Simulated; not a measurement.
# Run report: Sn6O13, single-point calculation (part 1 of 2)

- system: Sn6O13 (slab, 19 atoms in the cell)
- method: DFT PBEsol, scalar-relativistic, plane waves, PAW, spin-polarised

The structure derives from a Materials Project entry. It belongs to a series of runs on one base structure; here: O at a top O site. Figures and captions count atoms from 1; the log counts them from 0 in places.

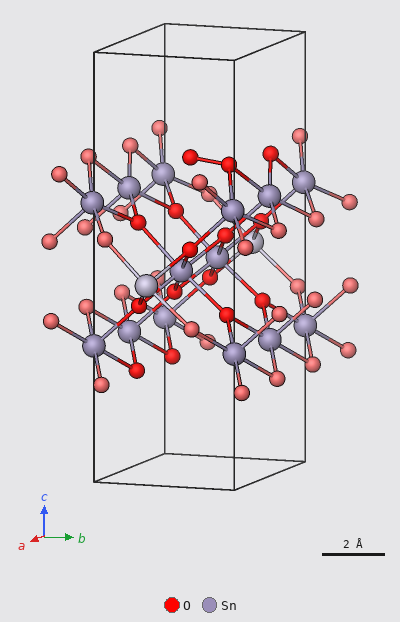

*The structure (ball-and-stick view of the cell of the calculation, with the vacuum cut short, seen slightly off an axis; neighbours outside the cell are drawn fainter).*

## Input
```yaml
crystal:
  lattice:
    - [6.481796, 0.0, 0.0]
    - [0.0, 4.866582, 0.0]
    - [0.0, 0.0, 26.1012020153]
  atoms:
    - { symbol: O, position: [0.25, 0.178958, 0.3448117062] }
    - { symbol: O, position: [0.75, 0.178958, 0.3448117062] }
    - { symbol: Sn, position: [0.0, 0.0, 0.382993821] }
    - { symbol: Sn, position: [0.5, 0.0, 0.382993821] }
    - { symbol: O, position: [0.25, 0.821042, 0.4211759358] }
    - { symbol: O, position: [0.75, 0.821042, 0.4211759358] }
    - { symbol: O, position: [0.0, 0.321042, 0.4365316934] }
    - { symbol: O, position: [0.5, 0.321042, 0.4365316934] }
    - { symbol: Sn, position: [0.25, 0.5000946837, 0.4724474016] }
    - { symbol: Sn, position: [0.75, 0.4954319116, 0.473652545] }
    - { symbol: O, position: [-0.0005237347, 0.6835991891, 0.5107450786] }
    - { symbol: O, position: [0.5005237347, 0.6835991891, 0.5107450786] }
    - { symbol: O, position: [0.25, 0.2047430035, 0.5277167101] }
    - { symbol: O, position: [0.75, 0.1889205314, 0.5309475662] }
    - { symbol: Sn, position: [0.0087840059, -0.0073232964, 0.5631873599] }
    - { symbol: Sn, position: [0.4912159941, -0.0073232964, 0.5631873599] }
    - { symbol: O, position: [0.25, 0.8795229884, 0.6063625292] }
    - { symbol: O, position: [0.75, 0.8352819483, 0.6101088673] }
    - { symbol: O, position: [0.75, 0.5599331986, 0.6166245052], spin: 0.23 }
basis:
  ecutwfc: 420.0
  fft_grid_basis: typed
kpoints:
  mp_grid: { grid: [9, 12, 1] }
hamiltonian:
  xc: pbesol
  pseudopotentials: { kind: paw }
scf:
  occupations: { method: gaussian, width: 0.05 }
output:
  forces: true
  eigenvalues: true
  populations: true
  band_densities:
    - { e_range: [-2.0, -1.0] }
    - { e_range: [-1.0, -0.5] }
    - { e_range: [-0.5, -0.25] }
    - { e_range: [-0.25, 0.0] }
    - { e_range: [0.0, 0.25] }
    - { e_range: [0.25, 0.5] }
    - { e_range: [0.5, 1.0] }
    - { e_range: [1.0, 1.5] }
  band_residual_tolerance: 1.0e-05
  write_potential: true
  elf: true
  write_density: true
  volumetric_format: npy
efield:
  axis: 3
  dipole_correction: true
  ramp_width: 0.04
magnetization:
  spin_polarized: true
checkpoint:
  read: start.run
  write: ck
  compress: false
  write_wavefunctions: false
  write_every: 100000
```

Machine: 4 threads of Arm Neoverse V2, 24 GiB of memory available, shared host.

Launched with:
```bash
dft run input.yaml --threads 4 --pin off --max-ram 8847MiB --backend cpu --events-out ev --progress --plain --runs-dir out
```

## Log
```
Warning: checkpoint.read: spin seed differs: saved d2df8e3217f1…, current 3c58d0ad287c…; the loaded state replaces the seed-built initial guess (but the starting_ns of a DFT+U solve that opens without the state's occupation matrices), so the run may converge into the producing seed's basin, or, where the symmetry group that follows from this deck's starting moments and starting_ns does not hold the saved magnetisation, lose that magnetisation at its first build. Where atoms have moved since the state was saved, this difference can also decide whether moments are moved with them. A self-consistent run of this deck without the state starts from its starting moments and, under a DFT+U term, its starting_ns
Engine: dft, aarch64-unknown-linux-gnu
Pseudopotentials: kind: paw
Pseudopotential: O, paw, valence charge 6, recommended cutoff 420 eV (normal), O.paw
Pseudopotential: Sn, paw, valence charge 14, recommended cutoff 420 eV (normal), Sn.paw
Functional definition: PBEsol
  exchange = pbesol_x
  correlation = pbesol_c
Crystal: 19 atoms, lattice volume = 823.341 Å³
Basis set: ecut = 420 eV, 16107 PW (Γ), exchange–correlation on 90×72×360 points (8 copies of the dense FFT grid, shifted against one another)
Bands: 101, of which v1, the nominal top of the filled ones, is band 81 counted from 1 (80 counted from 0)
Symmetry: 2 space group operations
k-points: 35 of 108 (time reversal used)
Non-local potential: O, projectors of the file, l = 0: 2, l = 1: 2, l = 2: 1
Non-local potential: Sn, projectors of the file, l = 0: 2, l = 1: 2, l = 2: 2, l = 3: 2
PAW form: soft (Blöchl's): semilocal exchange-correlation on the pseudo side does not see the compensation charge
PAW frozen core: O, regenerated for the run's functional, and the local potential with it (the file was generated under x = pbe(κ = 0.804, μ = 0.2195149727645171), c = pbe(β = 0.06672455060314922))
PAW frozen core: Sn, regenerated for the run's functional, and the local potential with it (the file was generated under x = pbe(κ = 0.804, μ = 0.2195149727645171), c = pbe(β = 0.06672455060314922))
PAW one-centre angular grid: O, 110 points (default); XC on 64 Gauss nodes
PAW one-centre angular grid: Sn, 590 points (default); XC on 64 Gauss nodes
Initial density: read from a saved state, or passed on in memory by an earlier SCF of this step, an earlier step, the calling program or the single point that the run made first
Stability of the state it starts from, as read at its close in the collinear treatment: not read negative (Ritz values of 1 − χ₀K, real part plus size of imaginary part, from 0.77 to 0.81, by its mixing steps under the symmetry group of the SCF that read it); its run was given moments
Starting moments: Σ|m| = 0.23 μB on 1 of 19 sites; this step starts from the density that it was given
Initial wavefunctions: pseudopotential atomic-orbital guess
Functional: x = pbesol(κ = 0.804, μ = 0.12345679012345678), c = pbesol(β = 0.046)
iter 1 solved again at ethr=2.30e-6 eV; its pass at ethr=3.10e-3 eV (dr2=3.72e-3 eV) is discarded
SCF iter   1: F=—  HF=-42980.195310 eV  |F-HF|=—  |Δ(HF+E_count)|=         —  Δρ=4.40e-4 (↑1.70e-4 ↓4.40e-4)  dr2=3.88e-3  dr2_m=4.42e-4  M=0.382 μB ∫|m|=0.670 μB  β_m=1.20  ethr=2.30e-6  p=-0.018 e·Å  D=-3.98e-3 V/Å  ΔV_dip=0.10 eV  dr2_dipole=9.03e-4  V_vac-E_F(+/−)=6.23/6.13 eV  ⟨swp⟩=4.9  Hψ=55040  notcnv=0
efield: sawtooth ramp at fractional position 0.9800 (handed on by an earlier solve), width 0.0400; the density the first Hamiltonian is built on has a dipole p = -0.018 e·Å; the dipole correction subtracts the counter field D = -3.98e-3 V/Å, which shifts the + side's vacuum level by +0.10 eV against the − side's; the planar-averaged density in the ramp window peaks in size at 1.9e-6 e/Å³
preconditioner: auto → LDOS  [metal: Δε(μ)=0.005 eV  Ē_g=17.947 eV  σ=0.050 eV  W_gap=0.05  n_scr=130 (ndim 8)  ℏωp=16.5 eV  f_vac=0.665  D(μ)=3.48/eV (n_scr^D=6)]
spin=Collinear: LDOS preconditioning applied to the charge; magnetization (m = ρ↑ − ρ↓) channel mixes plain (no charge-response kernel on spin).
SCF iter   2: F=—  HF=-42980.195242 eV  |F-HF|=—  |Δ(HF+E_count)|=   6.85e-5  Δρ=3.53e-4 (↑2.15e-4 ↓3.53e-4)  dr2=5.01e-3  dr2_m=4.27e-5  M=0.392 μB ∫|m|=0.679 μB  β_m=0.40  ethr=2.30e-6  p=-0.016 e·Å  D=-3.42e-3 V/Å  ΔV_dip=0.09 eV  dr2_dipole=8.86e-4  V_vac-E_F(+/−)=6.22/6.13 eV  ⟨swp⟩=2.1  Hψ=7380  notcnv=0
density mixer auto → msr1: a metal under ldos (density of states about μ 0.27 of a free-electron gas's, 130 screened modes)
SCF iter   3: F=—  HF=-42980.194983 eV  |F-HF|=—  |Δ(HF+E_count)|=   2.59e-4  Δρ=2.27e-4 (↑1.66e-4 ↓2.27e-4)  dr2=2.09e-3  dr2_m=1.26e-5  M=0.384 μB ∫|m|=0.674 μB  β_m=0.63  ethr=2.30e-6  p=-0.013 e·Å  D=-2.87e-3 V/Å  ΔV_dip=0.07 eV  dr2_dipole=2.85e-4  V_vac-E_F(+/−)=6.22/6.14 eV  ⟨swp⟩=1.0  Hψ=7121  notcnv=0
SCF iter   4: F=—  HF=-42980.194906 eV  |F-HF|=—  |Δ(HF+E_count)|=   7.70e-5  Δρ=7.89e-5 (↑7.89e-5 ↓5.56e-5)  dr2=1.03e-4  dr2_m=9.10e-6  M=0.371 μB ∫|m|=0.664 μB  β_m=0.74  ethr=1.29e-6  p=-0.011 e·Å  D=-2.43e-3 V/Å  ΔV_dip=0.06 eV  dr2_dipole=2.55e-6  V_vac-E_F(+/−)=6.22/6.16 eV  ⟨swp⟩=1.0  Hψ=7045  notcnv=0
SCF iter   5: F=—  HF=-42980.195038 eV  |F-HF|=—  |Δ(HF+E_count)|=   1.32e-4  Δρ=4.99e-5 (↑4.71e-5 ↓4.99e-5)  dr2=5.45e-5  dr2_m=6.55e-6  M=0.367 μB ∫|m|=0.659 μB  β_m=0.71  ethr=6.35e-8  p=-0.011 e·Å  D=-2.41e-3 V/Å  ΔV_dip=0.06 eV  dr2_dipole=5.49e-6  V_vac-E_F(+/−)=6.22/6.16 eV  ⟨swp⟩=2.0  Hψ=10948  notcnv=0
SCF iter   6: F=—  HF=-42980.195028 eV  |F-HF|=—  |Δ(HF+E_count)|=   1.05e-5  Δρ=3.05e-5 (↑3.05e-5 ↓2.99e-5)  dr2=2.71e-5  dr2_m=7.81e-7  M=0.367 μB ∫|m|=0.657 μB  β_m=0.61  ethr=3.36e-8  p=-0.012 e·Å  D=-2.58e-3 V/Å  ΔV_dip=0.07 eV  dr2_dipole=2.47e-7  V_vac-E_F(+/−)=6.23/6.16 eV  ⟨swp⟩=2.0  Hψ=10876  notcnv=0
SCF iter   7: F=—  HF=-42980.195036 eV  |F-HF|=—  |Δ(HF+E_count)|=   7.97e-6  Δρ=1.61e-5 (↑1.59e-5 ↓1.61e-5)  dr2=6.98e-6  dr2_m=1.21e-7  M=0.367 μB ∫|m|=0.657 μB  β_m=0.57  ethr=1.67e-8  p=-0.012 e·Å  D=-2.63e-3 V/Å  ΔV_dip=0.07 eV  dr2_dipole=8.12e-9  V_vac-E_F(+/−)=6.23/6.16 eV  ⟨swp⟩=2.0  Hψ=9806  notcnv=0
SCF iter   8: F=—  HF=-42980.195050 eV  |F-HF|=—  |Δ(HF+E_count)|=   1.50e-5  Δρ=1.15e-5 (↑1.08e-5 ↓1.15e-5)  dr2=3.45e-6  dr2_m=5.30e-8  M=0.367 μB ∫|m|=0.657 μB  β_m=0.51  ethr=4.31e-9  p=-0.012 e·Å  D=-2.62e-3 V/Å  ΔV_dip=0.07 eV  dr2_dipole=7.51e-9  V_vac-E_F(+/−)=6.23/6.16 eV  ⟨swp⟩=2.0  Hψ=9395  notcnv=0
SCF iter   9: F=—  HF=-42980.195058 eV  |F-HF|=—  |Δ(HF+E_count)|=   7.56e-6  Δρ=8.29e-6 (↑6.76e-6 ↓8.29e-6)  dr2=1.55e-6  dr2_m=4.36e-8  M=0.367 μB ∫|m|=0.657 μB  β_m=0.53  ethr=2.13e-9  p=-0.012 e·Å  D=-2.61e-3 V/Å  ΔV_dip=0.07 eV  dr2_dipole=8.88e-10  V_vac-E_F(+/−)=6.23/6.16 eV  ⟨swp⟩=2.0  Hψ=8465  notcnv=0
SCF iter  10: F=—  HF=-42980.195061 eV  |F-HF|=—  |Δ(HF+E_count)|=   3.31e-6  Δρ=5.46e-6 (↑4.48e-6 ↓5.46e-6)  dr2=6.64e-7  dr2_m=3.05e-8  M=0.367 μB ∫|m|=0.657 μB  β_m=0.57  ethr=9.54e-10  p=-0.012 e·Å  D=-2.62e-3 V/Å  ΔV_dip=0.07 eV  dr2_dipole=1.32e-10  V_vac-E_F(+/−)=6.23/6.16 eV  ⟨swp⟩=2.0  Hψ=7719  notcnv=0
SCF iter  11: F=—  HF=-42980.195063 eV  |F-HF|=—  |Δ(HF+E_count)|=   1.87e-6  Δρ=3.37e-6 (↑2.75e-6 ↓3.37e-6)  dr2=2.47e-7  dr2_m=1.51e-8  M=0.367 μB ∫|m|=0.657 μB  β_m=0.53  ethr=4.10e-10  p=-0.012 e·Å  D=-2.62e-3 V/Å  ΔV_dip=0.07 eV  dr2_dipole=1.39e-9  V_vac-E_F(+/−)=6.23/6.16 eV  ⟨swp⟩=2.0  Hψ=8671  notcnv=0
SCF iter  12: F=—  HF=-42980.195064 eV  |F-HF|=—  |Δ(HF+E_count)|=   8.74e-7  Δρ=1.36e-6 (↑1.36e-6 ↓1.17e-6)  dr2=2.62e-8  dr2_m=5.95e-9  M=0.367 μB ∫|m|=0.657 μB  β_m=0.53  ethr=6.17e-11  p=-0.012 e·Å  D=-2.62e-3 V/Å  ΔV_dip=0.07 eV  dr2_dipole=7.65e-10  V_vac-E_F(+/−)=6.23/6.16 eV  ⟨swp⟩=30.8  Hψ=68223  notcnv=0
SCF iter  13: F=—  HF=-42980.195064 eV  |F-HF|=—  |Δ(HF+E_count)|=   1.18e-7  Δρ=6.72e-7 (↑6.72e-7 ↓5.39e-7)  dr2=2.61e-9  dr2_m=2.04e-9  M=0.367 μB ∫|m|=0.657 μB  β_m=0.66  ethr=1.62e-11  p=-0.012 e·Å  D=-2.62e-3 V/Å  ΔV_dip=0.07 eV  dr2_dipole=4.91e-11  V_vac-E_F(+/−)=6.23/6.16 eV  ⟨swp⟩=21.5  Hψ=54311  notcnv=0
SCF iter  14: F=—  HF=-42980.195064 eV  |F-HF|=—  |Δ(HF+E_count)|=   1.82e-7  Δρ=4.58e-7 (↑3.76e-7 ↓4.58e-7)  dr2=1.04e-9  dr2_m=1.02e-9  M=0.367 μB ∫|m|=0.657 μB  β_m=0.81  ethr=1.61e-12  p=-0.012 e·Å  D=-2.62e-3 V/Å  ΔV_dip=0.07 eV  dr2_dipole=2.03e-11  V_vac-E_F(+/−)=6.23/6.16 eV  ⟨swp⟩=22.2  Hψ=51892  notcnv=0
SCF iter  15: F=-42980.195064 eV  HF=-42980.195064 eV  |F-HF|=1.17e-9  |Δ(HF+E_count)|=   9.32e-8  Δρ=4.45e-7 (↑2.13e-7 ↓4.45e-7)  dr2=2.06e-9  dr2_m=5.62e-10  M=0.367 μB ∫|m|=0.657 μB  ethr=1.00e-12  p=-0.012 e·Å  D=-2.62e-3 V/Å  ΔV_dip=0.07 eV  dr2_dipole=2.27e-10  V_vac-E_F(+/−)=6.23/6.16 eV  ⟨swp⟩=21.9  Hψ=49088  notcnv=0
SCF 1 converged in 15 iterations: F = -42980.195064 eV  dr2 = 2.06e-9
  greatest PAW one-centre occupation: 0.997 electrons in one spin orbital (limit 2), on the Sn atom at site 8 (counted from 0), in its partial waves of l = 2
```

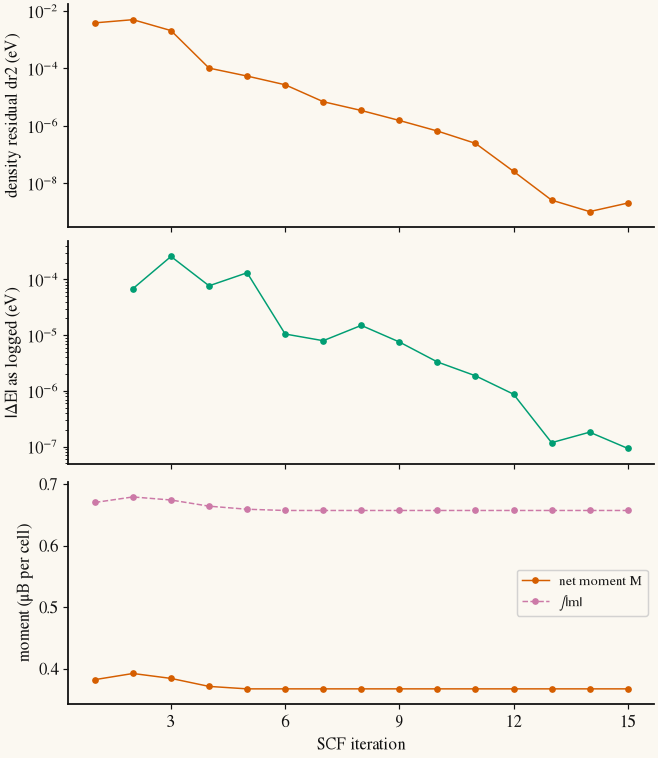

*Convergence of the self-consistent field: density residual dr2, size of the energy change and magnetic moment against the SCF iteration.*

The residual falls almost steadily, with no more than small rises. The net moment stays at 0.4 μB per cell.

```
WARN: The output density's exchange-correlation potential varies sharply where the density is thin. Do not read a vacuum level from v_tot or v_xc, or from such a field of the output density. On a cell that repeats whose density bears no net charge and no dipole along the vacuum's axis use v_es (v_loc + v_h of the components); under efield.dipole_correction with no amplitude use v_es + v_field, which holds any external_charges[].barrier, or the levels of the report's work_function block, which leave it out; under a non-zero efield.amplitude the vacuum is tilted and has no level; on a cell that repeats and bears such a dipole with no correction it is tilted too, and efield.dipole_correction with no amplitude gives each side of its ramp a level where efield: is served; in a cell that repeats whose density bears a net charge (total_charge, or a fill off its count) it is curved and has none; of a slab under crystal.periodic whose density bears no net charge use v_es, which has a level on each side, short of where the two are joined; of another it falls or rises all the way out and has none; of a slab beside external_charges read slab_vacuum_level instead, which it has where they leave it neutral. The grid or the basis barely resolves most such structure, and the values can differ between equally converged runs; as a rule a tighter scf.convergence.dr2_threshold does not remove it. Where the density itself ripples (under the LDA too) a higher basis.ecutwfc lessens it. The files hold the spikes' plane waves up to the density's cutoff. Files: v_tot_of_output_density and the like, and their columns of v_z.tsv (output.write_potential); v_xc_of_output_density and the like, and their columns of v_comp_z.tsv (output.write_potential_components). Measured: with its Gaussian average of σ = 0.25 Å subtracted twice, the exchange-correlation potential is over 0.1 eV at 8180 of the grid points where the equally averaged density (valence and model cores) is under 1e-3 e/Å³, and 0.905 eV at the most among them, at an averaged density of 8.0e-7 e/Å³. The input density's (outcome.potential() and, of a run that writes arrays, v_tot and v_xc) is over 0.1 eV, so measured, at 2152 points of its own thin density, 0.926 eV at the most. See output.write_potential in the manual, Limitations
SCF converged after 15 iterations
Magnetization: 0.3670 μB (81.1835 up, 80.8165 down)
Absolute magnetization: 0.6529 μB (∫|ρ↑−ρ↓|, with the PAW one-centre terms)
Spin contamination: 0.0714 ħ² per cell (⟨S²⟩ above its minimum at these occupations)
Per-site moments (μB) at R_I (Å): [(0.0012200985425934955, 0.8630576067142963), (0.0024465923659807006, 0.8630576067142961), (0.0007593814817554192, 0.8630576067142961), (0.0007593814817553975, 0.8630576067142961), (0.0001351394933984257, 0.8484361601126441), (0.00036937155197897166, 0.8630576067142961), (-0.0022687919284753374, 0.8517848598436025), (-0.0022687919284753257, 0.8517848598436025), (-0.0001244154468077005, 0.8400292426866196), (-0.0015112190152728833, 0.853873250325334), (-0.005796570139157731, 0.8392871521679578), (-0.005796570139157704, 0.8392871521679578), (-0.0036994806420535395, 0.8400292426866196), (-0.00884271439209661, 0.8685876624639002), (-0.007553401399858144, 0.826830421939505), (-0.007553401399858094, 0.826830421939505), (-0.021004895046286366, 0.826830421939505), (0.0858928489505661, 0.5571868725058174), (0.21447158382766654, 0.5571868725058174)]
Free energy (F): -42980.195064 eV
Harris-Foulkes:  -42980.195064 eV  (|F-HF|=1.17e-9)
Internal energy: -42980.190697 eV  (E = F + TS)
E sigma→0 (E₀):  -42980.192881 eV
Entropy (-TS):   -0.004367 eV (-0.230 meV/atom)
Fermi energy:    -1.447571 eV
Dipole field:    D = -0.002611 V/Å  (p = -0.011882 e·Å, saw-weighted, corrected)
Work function:   Φ+ = 6.2270 eV   Φ− = 6.1588 eV
Levels:          The Fermi level and band energies are counted from a zero that moves with the ramp; work functions are not
```

The run behind this (19 atoms in its input) needed 7.5 min on 4 threads of Arm Neoverse V2. The machine was shared, and the program was a development build.
